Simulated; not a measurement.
# The substitutional impurity Ta_Ga in GaN (P6_3mc) at charge 0, part 2 of 2

Aim: the structure, spin and electronic states of Ta_Ga in GaN (P6_3mc) with charge 0. The model is a cell of 72 host atoms with 1 Ga taken out and 1 Ta put in.

Plane-wave PAW DFT, r2SCAN; relaxation and single points of a defect supercell.

So far: The starting structure; Relaxing the atoms, r2SCAN.

## Step 2: Relaxing the atoms, r2SCAN (continued)

Level of this step: plane-wave PAW DFT, r2SCAN; relaxation of all atoms of a defect supercell; PAW set soft_1.

Step by step:

| step | energy less that of the first step (eV) | largest force component (eV/Å) |
| --- | --- | --- |
| 1 | 0.0000 | 2.2680 |
| 2 | -1.7716 | 0.7455 |
| 3 | -2.2586 | 0.5564 |
| 4 | -2.3424 | 0.3503 |
| 5 | -2.2322 | 1.5699 |
| 6 | -2.3610 | 0.2516 |
| 7 | -2.3610 | 0.7886 |
| 8 | -2.3756 | 0.3763 |
| 9 | -2.3989 | 0.5592 |
| 10 | -2.4340 | 0.5370 |
| 11 | -2.4866 | 0.5594 |
| 12 | -2.5249 | 0.4240 |
| 13 | -2.5394 | 0.2126 |
| 14 | -2.5445 | 0.0797 |
| 15 | -2.5463 | 0.0331 |
| 16 | -2.5467 | 0.0115 |

Relaxation steps 5, 7 were tried and not accepted.

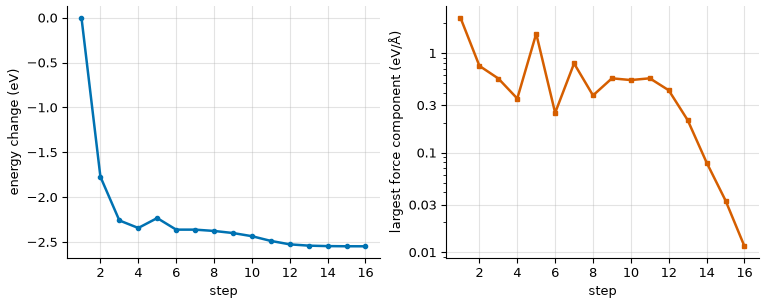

Energy and largest force along the relaxation.

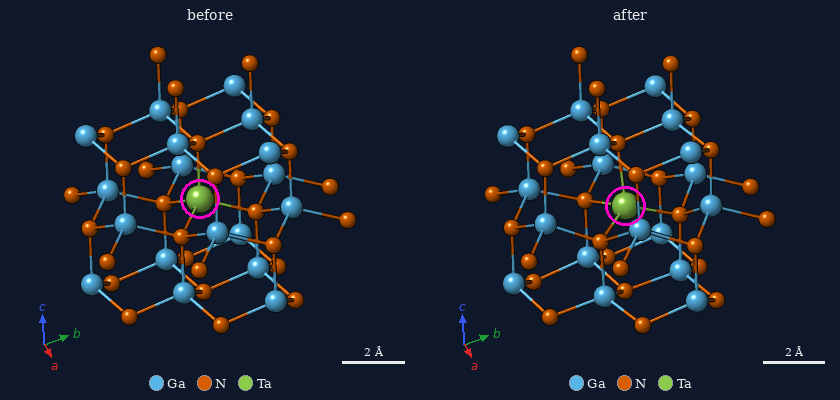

Before and after: the atoms that start within 5 Å of the centre. Ta34, which moves most, is ringed if it is among them.

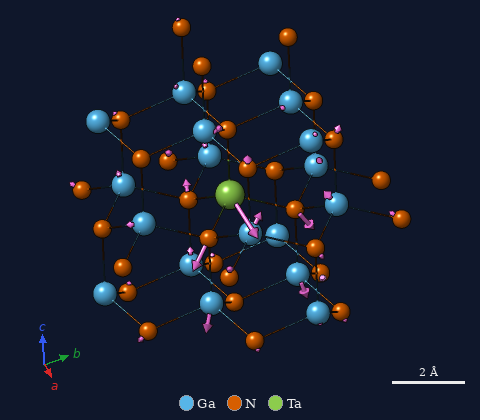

Displacements in the relaxation from the typed sites near the centre, exaggerated, the mean shift taken out; the longest in the cell stands for 0.30 Å.

The atoms that moved most (Å, from the sites as typed, ahead of the random displacement, the mean shift of all atoms taken out):

```csv
atom,dx,dy,dz,length
Ta34,0.222,0.099,-0.171,0.297
N35,0.081,-0.105,-0.143,0.195
N43,-0.039,0.102,-0.135,0.174
Ga33,0.029,-0.036,-0.131,0.139
Ga41,-0.011,0.041,-0.123,0.130
Ga58,-0.036,0.054,0.075,0.099
N11,-0.046,-0.001,0.082,0.094
Ga66,0.020,-0.050,0.068,0.087
```

The largest force component ends at 0.0115 eV/Å, within the tolerance of 0.02 eV/Å. The energy fell by 2.55 eV, counted from the randomly displaced start.

Neighbours of Ta34 at the end:

| atom | distance (Å) |
| --- | --- |
| N35 | 1.934 |
| N43 | 1.955 |
| N40 | 2.140 |
| N11 | 2.156 |
| Ga58 | 2.936 |
| Ga66 | 2.964 |
| N36 | 3.065 |
| Ga33 | 3.095 |
| Ga41 | 3.114 |
| Ga9 | 3.150 |

## Step 3: Single point

Defect states can disperse in a cell of this size, so the energy is taken again at a 2×2×2 shifted mesh, on the relaxed structure. This run also reports how far each state near the gap is spread.

The sampling is now a 2×2×2 shifted mesh.

q0.point/input.yaml

```yaml
crystal:
  checkpoint: "../q0.relax.run"
  host: checkpoint
basis:
  ecutwfc: 500
  xc_grid: 2
hamiltonian:
  xc: r2scan
  pseudopotentials: { kind: paw, paw: { folder: soft_1 } }
kpoints:
  mp_grid: { grid: [2, 2, 2], shift: [0.5, 0.5, 0.5] }
scf:
  occupations: { method: fermi_dirac, width: 0.01 }
  max_iter: 100
output:
  forces: true
  eigenvalues: true
  charged_corrections:
    epsilon: [5.83, 5.83, 6.02]
    static_epsilon: [10.1, 10.1, 11.19]
    defect_position: [0.444444, 0.555556, 0.499553]
  eigenstates: { localisation: true }
  populations: true
  band_densities: [{ bands: [v1, v1] }, { bands: [c1, c1] }]
  write_density: true
  write_potential: true
  volumetric_format: npy
  elf: true
checkpoint:
  read: "../q0.relax.run"
  write: "../q0.point.run"
  compress: false
  write_wavefunctions: false
  write_every: 100000
```

Launch:

```bash
$ dft run input.yaml --threads 4 --pin off --max-ram 15073MiB --backend cpu --events-out ev --progress --plain --runs-dir out
```

Numbers of over 12 decimals in the logs are rounded to 6 here.

Output:

```text
[...]
crystal.checkpoint: the structure is that of <dir>, a `relax` run, at its step 16: its result, under r2scan at a charge of 0 e; 72 atoms read, 0 with a starting moment; crystal.structure_sha256 for this input is
[...]
Crystal: 72 atoms, lattice volume = 818.845 Å³
Basis set: ecut = 500 eV, 20899 PW (Γ), exchange–correlation on 144×144×160 points (8 copies of the dense FFT grid, shifted against one another)
Bands: 396, of which v1, the nominal top of the filled ones, is band 324 counted from 1 (323 counted from 0)
Symmetry: 1 space group operations
[...]
k-points: 4 of 8 (time reversal used)
[...]
Stability of the state it starts from, as read at its close in the unpolarized treatment: not read negative (Ritz values of 1 − χ₀K, real part plus size of imaginary part, from 1.1 to 1.9, by its mixing steps under no symmetry)
[...]
SCF iter   8: F=-156502.003557 eV  HF=-156502.003557 eV  |F-HF|=1.02e-8  |Δ(HF+E_count)|=   2.33e-7  Δρ=3.72e-6  dr2=9.15e-8  dr2_τ=4.03e-9  ethr=1.54e-11  ⟨swp⟩=10.5  Hψ=12597  notcnv=0
SCF 1 converged in 8 iterations: F = -156502.003557 eV  dr2 = 9.15e-8
[...]
SCF converged after 8 iterations
Free energy (F): -156502.003557 eV
[...]
Internal energy: -156502.003557 eV  (E = F + TS)
E sigma→0 (E₀):  -156502.003557 eV
Entropy (-TS):   -0.000000 eV (-0.000 meV/atom)
Fermi energy:    12.774611 eV
[...]
--- Forces (eV/Å), atoms counted from 1 ---
  atom   1  Ga    -0.00659853    -0.00137067    -0.00372381
  atom   2  Ga     0.03944825    -0.08342826     0.01418257
  [... 6 atoms left out ...]
  atom   9  Ga    -0.03323359    -0.02369582    -0.13936093
  [... 1 atom left out ...]
  atom  11  N      0.34749781    -0.04066379     0.08620283
  [... 22 atoms left out ...]
  atom  34  Ta    -0.47464448     0.09184145     0.20436550
  atom  35  N     -0.01796417     0.08448556     0.06408441
  [... 1 atom left out ...]
  atom  37  Ga     0.04959437    -0.07979586     0.05757392
  [... 2 atoms left out ...]
  atom  40  N      0.08028803     0.02824706    -0.30884947
  [... 2 atoms left out ...]
  atom  43  N      0.10731335    -0.22239319     0.08604908
  [... 1 atom left out ...]
  atom  45  Ga    -0.04992726     0.12153968     0.06232590
  [... 12 atoms left out ...]
  atom  58  Ga     0.16637931    -0.03788314    -0.01765149
  [... 7 atoms left out ...]
  atom  66  Ga     0.08994280     0.15965632    -0.01372369
  [... 6 atoms left out ...]
  max |Σ_I F_I| component: 8.91e-4 eV/Å
--- Band table (eV) ---
[...]
[... further k-points left out ...]
--- Löwdin populations: 72 sites ---
  site symbol       q [e]
     0     Ga     12.1502
     1     Ga     12.1686
  [... 6 atoms left out ...]
     8     Ga     12.1735
  [... 1 atom left out ...]
    10      N      5.8175
  [... 22 atoms left out ...]
    33     Ta     11.8378
    34      N      5.7441
  [... 1 atom left out ...]
    36     Ga     12.1688
  [... 2 atoms left out ...]
    39      N      5.7740
  [... 2 atoms left out ...]
    42      N      5.7532
  [... 1 atom left out ...]
    44     Ga     12.1681
  [... 12 atoms left out ...]
    57     Ga     12.2449
  [... 7 atoms left out ...]
    65     Ga     12.2269
  [... 6 atoms left out ...]
  spilling = 0.001824 (of n_electrons = 648.000000)
--- Band densities, each state counted as filled ---
  window                                       electrons  max residual (eV)  cut levels
  bands: [v1, v1]                               2.000000             2.5e-9           0
  bands: [c1, c1]                               2.000000             3.8e-5           0
```

Run time: 3.7 min. Hardware: 4 threads of Arm Neoverse V1, shared host; peak memory 7.2 GiB.

Under r2SCAN at a 2×2×2 shifted mesh the largest force component on this structure is 0.47 eV/Å, so it isn't at rest in these settings.

States next to the filling edge at the first k-point, on the run's own zero (eigenstates.tsv). The participation number counts the atoms that a state is spread over, of 72; bands count from 0.

```
spin  band  energy (eV)  occupation  participation  largest share on  share
both   318        9.017        2.00           45.6               N68   0.04
both   319        9.058        2.00           41.1               N31   0.05
both   320        9.098        2.00           41.5               N59   0.04
both   321        9.295        2.00           43.9               N51   0.04
both   322        9.332        2.00           42.9               N56   0.04
both   323       12.601        2.00            4.7              Ta34   0.44
both   324       13.425        0.00           15.7              Ta34   0.22
both   325       13.590        0.00            5.0              Ta34   0.43
both   326       13.666        0.00           11.5              Ta34   0.27
both   327       14.057        0.00           10.3              Ta34   0.28
both   328       14.190        0.00           13.8              Ta34   0.24
```

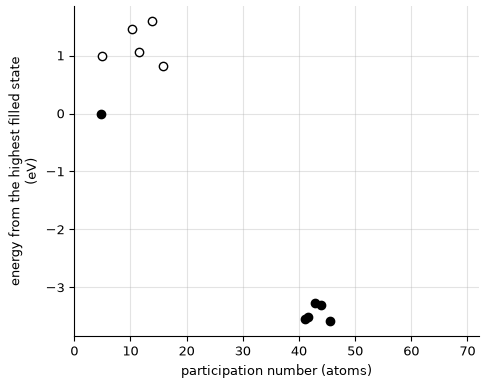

States next to the filling edge at the first k-point: energy against spread. Filled marks are occupied, open marks empty.

Under r2SCAN at the first k-point of a 2×2×2 shifted mesh, the highest filled state is spread over 5 of 72 atoms, and the lowest empty one, 0.82 eV above it, is spread over 16 of 72 atoms.

Valence electrons by atom (Löwdin), nearest atoms first, with the excess over far atoms of the same element, which can also hold differences between inequivalent host sites (the log counts sites from 0):

```csv
atom,distance from the centre (Å),electrons,excess
Ta34,0.29,11.838,-
N40,1.95,5.774,-0.047
N11,1.96,5.818,-0.003
N43,2.09,5.753,-0.067
N35,2.11,5.744,-0.077
Ga9,3.13,12.174,0.023
Ga58,3.14,12.245,0.094
Ga66,3.15,12.227,0.076
```

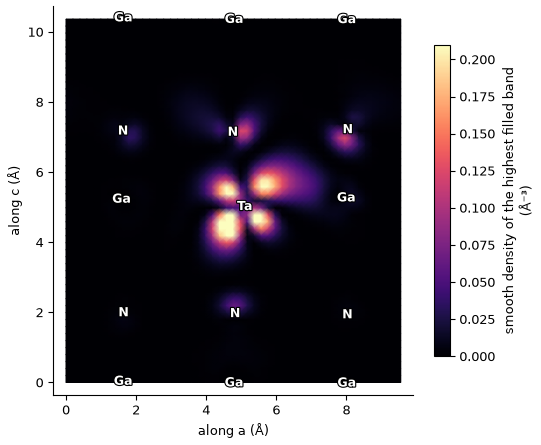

Smooth density of the highest filled band in the ac plane at fractional y = 0.556, through the centre, with atoms of Ga and N and Ta within 0.45 Å of it.

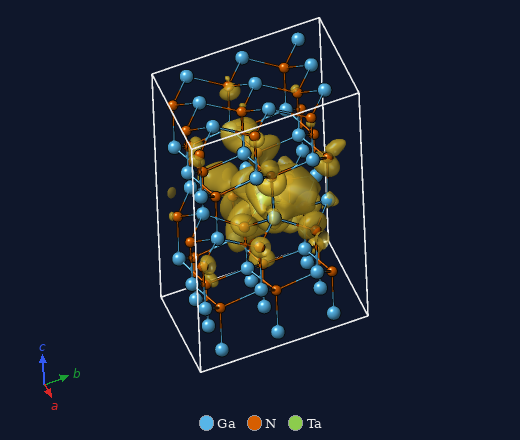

Surface of smooth density of the highest filled band = 0.0088 Å⁻³, which holds about 70 % of the integral of its size.

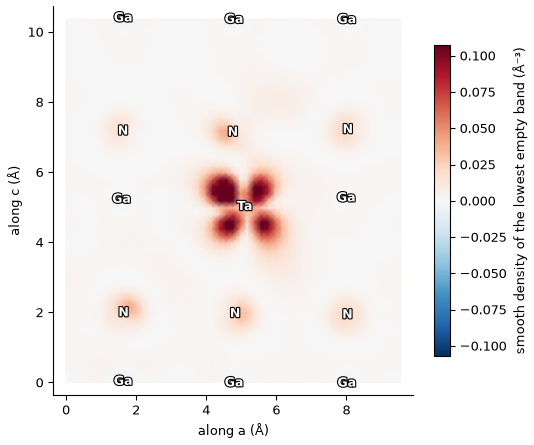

Smooth density of the lowest empty band in the ac plane at fractional y = 0.556, through the centre, with atoms of Ga and N and Ta within 0.45 Å of it.

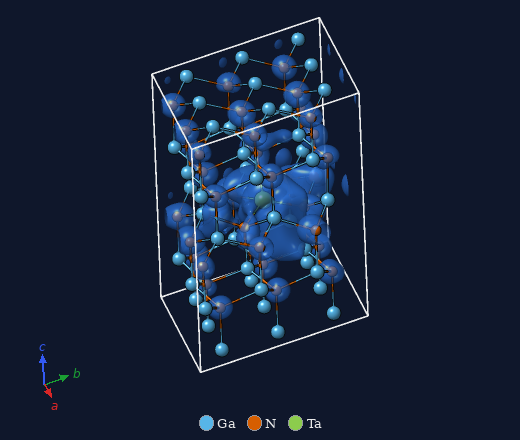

Surfaces of smooth density of the lowest empty band = ±0.0069 Å⁻³, which hold about 50 % of the integral of its size. The two colours are the two signs.

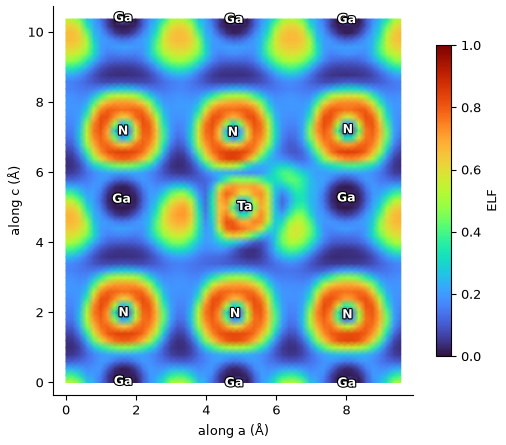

ELF in the ac plane at fractional y = 0.556, through the centre, with atoms of Ga and N and Ta within 0.45 Å of it. It is the smooth field of the valence electrons, not physical close to the nuclei.

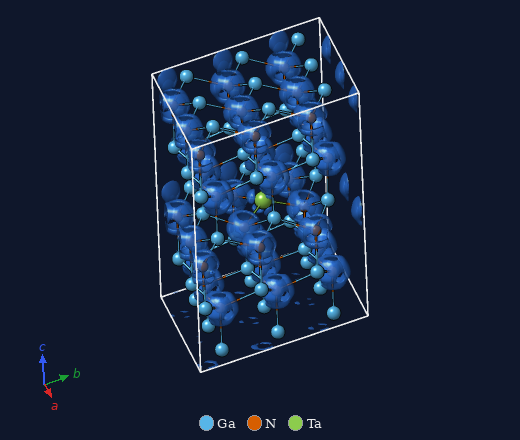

Surface of ELF = 0.79.

From the caveats of place-levels on the r2SCAN run of this state at a 2×2×2 shifted mesh, each cut to its opening words:

- charge 0: its displacements don't fall off away from the defect: farther atoms stand 0.026 Å off the host's places

## Step 4: Results

- charge: 0
- total moment: none, the run has no spin polarisation
- energy over the lowest state of this charge, uncorrected: 0.32 eV
- energy gained in the first finished relaxation of this state as set up: 2.55 eV, from the randomly displaced start
- largest displacement from the ideal sites: 0.30 Å
- neighbours of Ta34: N 1.93, N 1.95, N 2.14, N 2.16, Ga 2.94, Ga 2.96 Å
- move of Ta34 off its site: 0.30 Å
- highest filled state at the first k-point: spread over 5 of 72 atoms
- lowest empty state at the first k-point: 0.82 eV above it, spread over 16 of 72 atoms

**Reading.** At charge 0 the cell relaxes by 2.55 eV from its start (a figure that depends in part on that start) in its first finished relaxation; after the last one (r2SCAN) atoms stand up to 0.30 Å from the ideal sites; at the first k-point the highest filled state is spread over 5 of 72 atoms and the lowest empty one lies 0.82 eV above it. place-levels (r2SCAN) holds charge 0 at 2 μB (lowest) and 0 μB (0.32 eV over the lowest), and puts (+1/0) at 2.42 eV (with band filling) (no change of the lowest state) and (0/−1) at 2.35 eV (with band filling) (no change of the lowest state) above the valence top, with a gap of 2.35 eV. Another run of this charge, with another spin or start, lies 0.32 eV lower under r2SCAN at a 2×2×2 shifted mesh, so this is not the ground state. The energy fell by 2.547 eV from the randomly displaced start; against the sites as typed, Ta34 ends farthest off, by 0.30 Å, once the mean shift is taken out. Limits: r2SCAN makes the gap too small and tends to spread out bound carriers; spin–orbit coupling, which can matter with heavy atoms, is left out; force components of up to 0.47 eV/Å remain in a run at the final settings.

[Logs are printed without paths, hosts, clocks, repeated set-up lines and the standing remarks that a program may print on its own settings, such as how far it seeks lower states.]

[Hosts, paths, dates, database ids (printed as entryN), source tags and the programs' standing remarks are cut or masked in the printed files.]

[A defect's name tells the site on which it was built; relaxed atoms can leave that site.]

[For some hosts the program warned that the k-mesh of the response run may be too coarse for force constants and the static dielectric constant; such warnings are not shown here.]
